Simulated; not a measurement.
# Collinear magnetic orders of TlFe2S2, part 2 of 2

Wanted: the moments of TlFe2S2 and the energy of each order that was tried.

Plane-wave spin-polarised DFT; first run at LDA with U = 4.5 eV on Fe d; each input names its own settings.

So far, largest site moment (μB): step 2 (run 1 (ferro ++)) 2.96; step 3 (order 2, typed as antiferro +−) 2.75.

In doubt: warnings of the run leave room for a lower electronic state (step 8), so energies may not be the lowest and differences between runs may mislead; couplings from runs with rigid moments are approximate, which bears on exchange couplings and what follows from them.

## (4) Start 3: antiferro q=(0,0,1/2) +−+−

Level of this step: LDA with U = 4.5 eV on Fe d; plane-wave spin-polarised DFT, collinear, default PAW files, self-consistent single point.

Wavevectors q are in fractions of the reciprocal vectors of the first cell as typed.

To compare like with like, the orbital state of the lowest run so far is carried over.

The cell is doubled to 10 atoms to hold this order.

Input file input.yaml:

```yaml
crystal:
  lattice:
    - [-1.813012, 1.813012, 7.264464]
    - [1.813012, -1.813012, 7.264464]
    - [3.626024, 3.626024, -14.528928]
  atoms:
    - { symbol: Tl, position: [0.0, 0.0, 0.0] }
    - { symbol: Tl, position: [0.0, 0.0, 0.5] }
    - { symbol: Fe, position: [0.75, 0.25, 0.25], spin: 4.0 }
    - { symbol: Fe, position: [0.75, 0.25, 0.75], spin: -4.0 }
    - { symbol: Fe, position: [0.25, 0.75, 0.25], spin: 4.0 }
    - { symbol: Fe, position: [0.25, 0.75, 0.75], spin: -4.0 }
    - { symbol: S, position: [0.647283, 0.647283, 0.0] }
    - { symbol: S, position: [0.647283, 0.647283, 0.5] }
    - { symbol: S, position: [0.352717, 0.352717, 0.0] }
    - { symbol: S, position: [0.352717, 0.352717, 0.5] }
magnetization:
  spin_polarized: true
kpoints:
  mp_grid: { grid: [10, 10, 5] }
hamiltonian:
  xc: lda
  hubbard:
    occupation_matrices:
      a1_more:
        matrix:
          - [0.982, 0.0, 0.0, 0.0, 0.0]
          - [0.0, 0.9762, 0.0, 0.0, 0.0]
          - [0.0, 0.0, 0.9762, 0.0, 0.0]
          - [0.0, 0.0, 0.0, 0.9872, 0.0]
          - [0.0, 0.0, 0.0, 0.0, 0.9817]
      a1_less:
        matrix:
          - [0.8623, 0.0, 0.0, 0.0, 0.0]
          - [0.0, 0.1448, 0.0, 0.0, 0.0]
          - [0.0, 0.0, 0.1448, 0.0, 0.0]
          - [0.0, 0.0, 0.0, 0.0911, 0.0]
          - [0.0, 0.0, 0.0, 0.0, 0.5952]
      a2_more:
        matrix:
          - [0.982, 0.0, 0.0, 0.0, 0.0]
          - [0.0, 0.9762, 0.0, 0.0, 0.0]
          - [0.0, 0.0, 0.9762, 0.0, 0.0]
          - [0.0, 0.0, 0.0, 0.9872, 0.0]
          - [0.0, 0.0, 0.0, 0.0, 0.9817]
      a2_less:
        matrix:
          - [0.8623, 0.0, 0.0, 0.0, 0.0]
          - [0.0, 0.1448, 0.0, 0.0, 0.0]
          - [0.0, 0.0, 0.1448, 0.0, 0.0]
          - [0.0, 0.0, 0.0, 0.0911, 0.0]
          - [0.0, 0.0, 0.0, 0.0, 0.5952]
    sites:
      - { site: 2, l: d, u_eff: 4.5, starting_ns: [{ spin: up, occupation_matrix: a1_more }, { spin: down, occupation_matrix: a1_less }] }
      - { site: 3, l: d, u_eff: 4.5, starting_ns: [{ spin: up, occupation_matrix: a1_less }, { spin: down, occupation_matrix: a1_more }] }
      - { site: 4, l: d, u_eff: 4.5, starting_ns: [{ spin: up, occupation_matrix: a2_more }, { spin: down, occupation_matrix: a2_less }] }
      - { site: 5, l: d, u_eff: 4.5, starting_ns: [{ spin: up, occupation_matrix: a2_less }, { spin: down, occupation_matrix: a2_more }] }
    projectors: ortho-atomic
scf:
  occupations: { method: fermi_dirac, width: 0.1 }
  lower_state_search: "off"
checkpoint:
  write: ground.run
  compress: false
  write_wavefunctions: false
  write_every: 100000
```

Run with:

```console
> dft run input.yaml --threads 4 --pin off --max-ram 8192MiB --backend cpu --events-out ev --progress --plain --runs-dir out
```

Numbers of over 12 decimals in the logs are rounded to 6 here.

The program printed:

```text
[...]
Crystal: 10 atoms, lattice volume = 191.027 Å³
Basis set: ecut = 420 eV, 3765 PW (Γ), FFT grids on a1+a2+a3, a2, −a1+a2
Bands: 78, of which v1, the nominal top of the filled ones, is band 57 counted from 1 (56 counted from 0)
Symmetry: 8 space group operations
[...]
k-points: 93 of 500
[...]
Starting moments: Σ|m| = 16 μB on 4 of 10 sites
[...]
Free energy (F): -43443.339371 eV
[...]
Internal energy: -43443.215338 eV  (E = F + TS)
E sigma→0 (E₀):  -43443.277354 eV
Entropy (-TS):   -0.124033 eV (-12.403 meV/atom)
Fermi energy:    10.066978 eV
[...]
--- Specified on-site occupations, and those of the state reported ---
  electrons in the specified blocks: 26.9660 specified, 27.0628 found
[...]
Occupation matrices written to <dir>
[key lines of the parts left out:]
SCF converged after 15 iterations
Magnetization: 0.0000 μB (57.0000 up, 57.0000 down)
```

Wall time 31 s (4 threads of Arm Neoverse V2, shared host); peak memory 2.1 GiB.

Site moment by atom:

```
atom  site moment (μB)
 Tl1              0.00
 Tl2              0.00
 Fe3              2.84
 Fe4             -2.84
 Fe5              2.84
 Fe6             -2.84
  S7              0.00
  S8              0.00
  S9              0.00
 S10              0.00
```

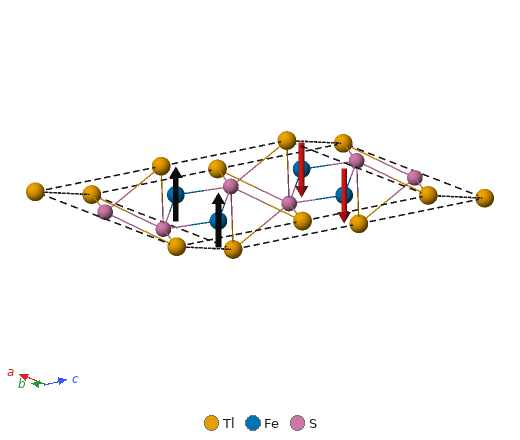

Site moment as arrows, the longest 2.84 μB. Up and down stand for the sign. Arrows give size and sign along the axis of quantisation, drawn up and down the page. The two directions have two colours. Bonds to atoms that aren't drawn are left out. Some periodic images of atoms are drawn too.

The run ends antiferromagnetic, with moments up to 2.84 μB, 2.97 meV an atom above the first run in free energy.

## (5) Run 4 (antiferro q=(0,1/2,0) +−+−)

A self-consistent run from these starting moments shows which magnetic state they lead to.

The shells start from the occupation matrices of the lowest run so far, in the hope that the orders share one orbital state.

This order needs a doubled cell of 10 atoms.

This run holds the same structure in another cell (b 7.704 → 15.407 Å, c 15.407 → 7.704 Å).

input.yaml, the sections that differ from step 4:

```yaml
crystal:
  lattice:
    - [-1.813012, 1.813012, 7.264464]
    - [3.626024, -3.626024, 14.528928]
    - [1.813012, 1.813012, -7.264464]
  atoms:
    - { symbol: Tl, position: [0.0, 0.0, 0.0] }
    - { symbol: Tl, position: [0.0, 0.5, 0.0] }
    - { symbol: Fe, position: [0.75, 0.125, 0.5], spin: 4.0 }
    - { symbol: Fe, position: [0.75, 0.625, 0.5], spin: -4.0 }
    - { symbol: Fe, position: [0.25, 0.375, 0.5], spin: 4.0 }
    - { symbol: Fe, position: [0.25, 0.875, 0.5], spin: -4.0 }
    - { symbol: S, position: [0.647283, 0.3236415, 0.0] }
    - { symbol: S, position: [0.647283, 0.8236415, 0.0] }
    - { symbol: S, position: [0.352717, 0.1763585, 0.0] }
    - { symbol: S, position: [0.352717, 0.6763585, 0.0] }
kpoints:
  mp_grid: { grid: [10, 5, 10] }
# magnetization, hamiltonian, scf, checkpoint: as in step 4
```

The program printed:

```text
[...]
Crystal: 10 atoms, lattice volume = 191.027 Å³
Basis set: ecut = 420 eV, 3737 PW (Γ), FFT grids on a1+a3, a2+2a3, a3
Bands: 78, of which v1, the nominal top of the filled ones, is band 57 counted from 1 (56 counted from 0)
Symmetry: 4 space group operations
[...]
k-points: 141 of 500
[...]
Starting moments: Σ|m| = 16 μB on 4 of 10 sites
[...]
Free energy (F): -43443.499229 eV
[...]
Internal energy: -43443.443687 eV  (E = F + TS)
E sigma→0 (E₀):  -43443.471458 eV
Entropy (-TS):   -0.055542 eV (-5.554 meV/atom)
Fermi energy:    10.200622 eV
[...]
--- Specified on-site occupations, and those of the state reported ---
  electrons in the specified blocks: 26.9660 specified, 27.0584 found
[...]
Occupation matrices written to <dir>
[key lines of the parts left out:]
SCF converged after 21 iterations
Magnetization: 0.0000 μB (57.0000 up, 57.0000 down)
```

Elapsed: 57 s, on 4 threads; peak memory 2.9 GiB.

The run ends antiferromagnetic, with moments up to 2.87 μB, 13.0 meV an atom below the first run in free energy.

## (6) Order 5, typed as ferro ++

The same order again, its shells started from the orbital state of the lowest run.

Input file input.yaml:

```yaml
crystal:
  lattice:
    - [-1.813012, 1.813012, 7.264464]
    - [1.813012, -1.813012, 7.264464]
    - [1.813012, 1.813012, -7.264464]
  atoms:
    - { symbol: Tl, position: [0.0, 0.0, 0.0] }
    - { symbol: Fe, position: [0.75, 0.25, 0.5], spin: 4.0 }
    - { symbol: Fe, position: [0.25, 0.75, 0.5], spin: 4.0 }
    - { symbol: S, position: [0.647283, 0.647283, 0.0] }
    - { symbol: S, position: [0.352717, 0.352717, 0.0] }
magnetization:
  spin_polarized: true
kpoints:
  mp_grid: { grid: [10, 10, 10] }
hamiltonian:
  xc: lda
  hubbard:
    occupation_matrices:
      a1_more:
        matrix:
          - [0.9704, 0.0064, 0.0, 0.0005, 0.0]
          - [0.0064, 0.9718, 0.0, -0.004, 0.0]
          - [0.0, 0.0, 0.9768, 0.0, 0.0036]
          - [0.0005, -0.004, 0.0, 0.9834, 0.0]
          - [0.0, 0.0, 0.0036, 0.0, 0.9727]
      a1_less:
        matrix:
          - [0.8957, 0.0062, 0.0, 0.0387, 0.0]
          - [0.0062, 0.1579, 0.0, -0.025, 0.0]
          - [0.0, 0.0, 0.1789, 0.0, 0.1315]
          - [0.0387, -0.025, 0.0, 0.1115, 0.0]
          - [0.0, 0.0, 0.1315, 0.0, 0.5455]
      a2_more:
        matrix:
          - [0.9704, 0.0064, 0.0, 0.0005, 0.0]
          - [0.0064, 0.9718, 0.0, -0.004, 0.0]
          - [0.0, 0.0, 0.9768, 0.0, 0.0036]
          - [0.0005, -0.004, 0.0, 0.9834, 0.0]
          - [0.0, 0.0, 0.0036, 0.0, 0.9727]
      a2_less:
        matrix:
          - [0.8957, 0.0062, 0.0, 0.0387, 0.0]
          - [0.0062, 0.1579, 0.0, -0.025, 0.0]
          - [0.0, 0.0, 0.1789, 0.0, 0.1315]
          - [0.0387, -0.025, 0.0, 0.1115, 0.0]
          - [0.0, 0.0, 0.1315, 0.0, 0.5455]
    sites:
      - { site: 1, l: d, u_eff: 4.5, starting_ns: [{ spin: up, occupation_matrix: a1_more }, { spin: down, occupation_matrix: a1_less }] }
      - { site: 2, l: d, u_eff: 4.5, starting_ns: [{ spin: up, occupation_matrix: a2_more }, { spin: down, occupation_matrix: a2_less }] }
    projectors: ortho-atomic
scf:
  occupations: { method: fermi_dirac, width: 0.1 }
  lower_state_search: "off"
checkpoint:
  write: ground.run
  compress: false
  write_wavefunctions: false
  write_every: 100000
```

The program printed:

```text
Warning: crystal.symmetry: narrowed to the stabiliser of the occupation matrices — unitary ops 16 → 4; lowered by the specified shells (site 1, l: d), (site 2, l: d); largest admitted image defect 4.4e-16, smallest excluded 1.3e-1 — at a splitting's scale: the group the occupation matrices' own texture admits
[...]
Crystal: 5 atoms, lattice volume = 95.514 Å³
[...]
Free energy (F): -21721.684554 eV
[...]
Internal energy: -21721.634949 eV  (E = F + TS)
E sigma→0 (E₀):  -21721.659752 eV
Entropy (-TS):   -0.049605 eV (-9.921 meV/atom)
Fermi energy:    9.962373 eV
[...]
--- Specified on-site occupations, and those of the state reported ---
  electrons in the specified blocks: 13.5292 specified, 13.4831 found
[...]
Occupation matrices written to <dir>
[key lines of the parts left out:]
SCF converged after 23 iterations
Magnetization: 6.6810 μB (31.8405 up, 25.1595 down)
```

The job ended after 49 s (4 threads; peak memory 1.7 GiB).

The run ends ferromagnetic, with moments up to 2.96 μB.

It ends on the same state as the earlier run of this order.

## (7) Start 6: antiferro q=(0,0,1/2) +−+−

The same order again, its shells started from the orbital state of the lowest run.

Edit input.yaml of step 6 so:

```diff
@@ -4,9 +4,14 @@
     - [1.813012, -1.813012, 7.264464]
-    - [1.813012, 1.813012, -7.264464]
+    - [3.626024, 3.626024, -14.528928]
   atoms:
     - { symbol: Tl, position: [0.0, 0.0, 0.0] }
-    - { symbol: Fe, position: [0.75, 0.25, 0.5], spin: 4.0 }
-    - { symbol: Fe, position: [0.25, 0.75, 0.5], spin: 4.0 }
+    - { symbol: Tl, position: [0.0, 0.0, 0.5] }
+    - { symbol: Fe, position: [0.75, 0.25, 0.25], spin: 4.0 }
+    - { symbol: Fe, position: [0.75, 0.25, 0.75], spin: -4.0 }
+    - { symbol: Fe, position: [0.25, 0.75, 0.25], spin: 4.0 }
+    - { symbol: Fe, position: [0.25, 0.75, 0.75], spin: -4.0 }
     - { symbol: S, position: [0.647283, 0.647283, 0.0] }
+    - { symbol: S, position: [0.647283, 0.647283, 0.5] }
     - { symbol: S, position: [0.352717, 0.352717, 0.0] }
+    - { symbol: S, position: [0.352717, 0.352717, 0.5] }
 magnetization:
@@ -14,3 +19,3 @@
 kpoints:
-  mp_grid: { grid: [10, 10, 10] }
+  mp_grid: { grid: [10, 10, 5] }
 hamiltonian:
@@ -48,4 +53,6 @@
     sites:
-      - { site: 1, l: d, u_eff: 4.5, starting_ns: [{ spin: up, occupation_matrix: a1_more }, { spin: down, occupation_matrix: a1_less }] }
-      - { site: 2, l: d, u_eff: 4.5, starting_ns: [{ spin: up, occupation_matrix: a2_more }, { spin: down, occupation_matrix: a2_less }] }
+      - { site: 2, l: d, u_eff: 4.5, starting_ns: [{ spin: up, occupation_matrix: a1_more }, { spin: down, occupation_matrix: a1_less }] }
+      - { site: 3, l: d, u_eff: 4.5, starting_ns: [{ spin: up, occupation_matrix: a1_less }, { spin: down, occupation_matrix: a1_more }] }
+      - { site: 4, l: d, u_eff: 4.5, starting_ns: [{ spin: up, occupation_matrix: a2_more }, { spin: down, occupation_matrix: a2_less }] }
+      - { site: 5, l: d, u_eff: 4.5, starting_ns: [{ spin: up, occupation_matrix: a2_less }, { spin: down, occupation_matrix: a2_more }] }
     projectors: ortho-atomic
```

The program printed:

```text
Warning: crystal.symmetry: narrowed to the stabiliser of the occupation matrices — unitary ops 8 → 2, anti-unitary 8 → 2; lowered by the specified shells (site 2, l: d), (site 3, l: d), (site 4, l: d), (site 5, l: d); largest admitted image defect 4.4e-16, smallest excluded 1.3e-1 — at a splitting's scale: the group the occupation matrices' own texture admits
[...]
SCF iter  49: F=—  HF=-43443.339387 eV  |F-HF|=—  |Δ(HF+E_count)|=   6.30e-5  Δρ=1.41e-5 (↑1.41e-5 ↓1.41e-5)  dr2=2.74e-7  dr2_m=1.75e-7  M=0.000 μB ∫|m|=12.485 μB  β_m=1.00  ethr=7.02e-10  ⟨swp⟩=3.9  Hψ=46384  notcnv=0  defer=1511
SCF iter  50: F=—  HF=-43443.339373 eV  |F-HF|=—  |Δ(HF+E_count)|=   1.47e-5  Δρ=1.01e-5 (↑1.01e-5 ↓1.01e-5)  dr2=1.59e-7  dr2_m=8.62e-8  M=0.000 μB ∫|m|=12.485 μB  β_m=1.00  ethr=2.40e-10  ⟨swp⟩=3.7  Hψ=45920  notcnv=0  defer=1518
Error: SIGTERM received: cancelled by the caller after 50 completed SCF iterations
```

Run time: 4.1 min. Hardware: 4 threads; peak memory 4.8 GiB.

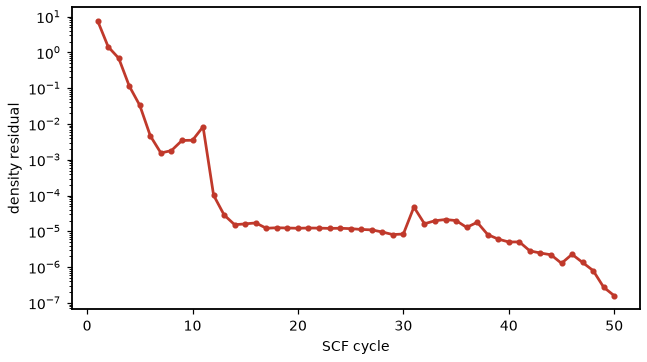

Residual by cycle in this run.

The run was cut off at its time limit.

After 50 cycles the residual stands at 1.6e-7.

The program's message: “Error: SIGTERM received: cancelled by the caller after 50 completed SCF iterations”

## (8) Order 7, typed as antiferro +−

An open shell under U can end in several orbital states, so this order is run again from the occupation matrices of the lowest run so far.

Input file input.yaml:

```yaml
crystal:
  lattice:
    - [-1.813012, 1.813012, 7.264464]
    - [1.813012, -1.813012, 7.264464]
    - [1.813012, 1.813012, -7.264464]
  atoms:
    - { symbol: Tl, position: [0.0, 0.0, 0.0] }
    - { symbol: Fe, position: [0.75, 0.25, 0.5], spin: 4.0 }
    - { symbol: Fe, position: [0.25, 0.75, 0.5], spin: -4.0 }
    - { symbol: S, position: [0.647283, 0.647283, 0.0] }
    - { symbol: S, position: [0.352717, 0.352717, 0.0] }
magnetization:
  spin_polarized: true
kpoints:
  mp_grid: { grid: [10, 10, 10] }
hamiltonian:
  xc: lda
  hubbard:
    occupation_matrices:
      a1_more:
        matrix:
          - [0.9704, 0.0064, 0.0, 0.0005, 0.0]
          - [0.0064, 0.9718, 0.0, -0.004, 0.0]
          - [0.0, 0.0, 0.9768, 0.0, 0.0036]
          - [0.0005, -0.004, 0.0, 0.9834, 0.0]
          - [0.0, 0.0, 0.0036, 0.0, 0.9727]
      a1_less:
        matrix:
          - [0.8957, 0.0062, 0.0, 0.0387, 0.0]
          - [0.0062, 0.1579, 0.0, -0.025, 0.0]
          - [0.0, 0.0, 0.1789, 0.0, 0.1315]
          - [0.0387, -0.025, 0.0, 0.1115, 0.0]
          - [0.0, 0.0, 0.1315, 0.0, 0.5455]
      a2_more:
        matrix:
          - [0.9704, 0.0064, 0.0, 0.0005, 0.0]
          - [0.0064, 0.9718, 0.0, -0.004, 0.0]
          - [0.0, 0.0, 0.9768, 0.0, 0.0036]
          - [0.0005, -0.004, 0.0, 0.9834, 0.0]
          - [0.0, 0.0, 0.0036, 0.0, 0.9727]
      a2_less:
        matrix:
          - [0.8957, 0.0062, 0.0, 0.0387, 0.0]
          - [0.0062, 0.1579, 0.0, -0.025, 0.0]
          - [0.0, 0.0, 0.1789, 0.0, 0.1315]
          - [0.0387, -0.025, 0.0, 0.1115, 0.0]
          - [0.0, 0.0, 0.1315, 0.0, 0.5455]
    sites:
      - { site: 1, l: d, u_eff: 4.5, starting_ns: [{ spin: up, occupation_matrix: a1_more }, { spin: down, occupation_matrix: a1_less }] }
      - { site: 2, l: d, u_eff: 4.5, starting_ns: [{ spin: up, occupation_matrix: a2_less }, { spin: down, occupation_matrix: a2_more }] }
    projectors: ortho-atomic
scf:
  occupations: { method: fermi_dirac, width: 0.1 }
  lower_state_search: "off"
checkpoint:
  write: ground.run
  compress: false
  write_wavefunctions: false
  write_every: 100000
```

The program printed:

```text
[...]
Crystal: 5 atoms, lattice volume = 95.514 Å³
Basis set: ecut = 420 eV, 1877 PW (Γ), FFT grids on a1+a3, a2+a3, a3
Bands: 39, of which v1, the nominal top of the filled ones, is band 29 counted from 1 (28 counted from 0)
Symmetry: 2 space group operations
k-points: 282 of 1000 (time reversal used)
[...]
Free energy (F): -21721.422755 eV
[...]
Internal energy: -21721.314469 eV  (E = F + TS)
E sigma→0 (E₀):  -21721.368612 eV
Entropy (-TS):   -0.108286 eV (-21.657 meV/atom)
Fermi energy:    10.167463 eV
[...]
--- Specified on-site occupations, and those of the state reported ---
  electrons in the specified blocks: 13.5292 specified, 13.5605 found
[...]
Occupation matrices written to <dir>
[key lines of the parts left out:]
SCF converged after 30 iterations
Magnetization: -0.0000 μB (28.5000 up, 28.5000 down)
```

Wall time 1.9 min (4 threads); peak memory 1.8 GiB.

The run ends antiferromagnetic, with moments up to 2.75 μB, 52.4 meV an atom above the first run in free energy.

It ends on the same state as the earlier run of this order.

## (9) Ranking

Lowest of the starts tried; no proof of the ground state. Ranking, by row:

```
               typed order        final state  order kept  energy over the lowest (meV an atom)  energy (meV a magnetic atom)  largest moment (μB)  net moment (μB a cell)  atoms
antiferro q=(0,1/2,0) +-+-  antiferromagnetic         yes                                     0                             0                 2.87                       0     10
                  ferro ++      ferromagnetic         yes                                 13.01                         32.53                2.959                   6.681      5
antiferro q=(0,0,1/2) +-+-  antiferromagnetic         yes                                 15.99                         39.96                2.838                       0     10
              antiferro +-  antiferromagnetic         yes                                 65.37                         163.4                2.745                       0      5
```

## (10) Do the couplings give these energies?

Couplings from a run on the lowest state (rigid moments), the nearest shells, then any above a tenth of the largest J:

```
 pair  distance (Å)  mean J (meV)  range within the shell (meV)
Fe–Fe          2.56          11.2                            39
Fe–Fe          3.63         -3.19                          0.12
Fe–Fe          5.13        -0.201                             0
Fe–Fe          5.73         0.662                           1.6
Fe–Fe          7.25         0.413                           1.1
Fe–Fe          7.26        -0.115                         0.095
Fe–Fe          7.69         0.230                          0.39
Fe–Fe          7.70        -0.152                         0.072
```

With E = −Σ J e·e over ordered pairs, summed pair by pair out to 10.26 Å, the orders cost (meV a magnetic atom):

```
               typed order  self-consistent  from the couplings
antiferro q=(0,1/2,0) +-+-              0.0                 0.0
                  ferro ++             32.5                41.8
antiferro q=(0,0,1/2) +-+-             40.0                65.3
              antiferro +-            163.4               141.9
```

## (11) Outcome

```yaml
lowest_state_found: antiferromagnetic (typed antiferro q=(0,1/2,0) +−+−)
largest_site_moment_in_that_state: 2.87 μB
net_moment_a_cell_in_that_state: 0 μB
next_state: ferromagnetic, 32.5 meV a magnetic atom higher
```

What this shows: Of the runs that finished, the antiferromagnetic state from the start «antiferro q=(0,1/2,0) +−+−» lies lowest, with moments up to 2.87 μB, 33 meV a magnetic atom below the next, a ferromagnetic state. The couplings rank the orders as the self-consistent runs do; the largest miss is 25.3 meV, on an order at 40.0 meV. These are free energies at a smearing of 0.1 eV; extrapolated to zero width the step to the next state is 38.0 meV a magnetic atom.

What this leaves open: Only free energies at a smearing of 0.1 eV are compared; with states at the Fermi level the differences shift at zero width. Only 4 distinct collinear end states were compared; further patterns, canted and longer-period orders are not in the ranking. The cell is a computed entry of a database, at its computed volume; whether it is the phase that this substance takes at low temperature was not checked, so the results belong to this structure alone. The program's own search for lower states was off in the run that this rests on.

[Logs and program files are shortened in this print: banners, set-up blocks, solver, clock and traceback lines can be left out without a mark of their own.]

[Logs are printed without paths, hosts, clocks, repeated set-up lines and the standing remarks that a program may print on its own settings, such as how far it seeks lower states.]

[Hosts, paths, dates, database ids (printed as entryN), source tags and the programs' standing remarks are cut or masked in the printed files.]

[Where a cell is said to come from a database of computed structures, the database is the Materials Project.]
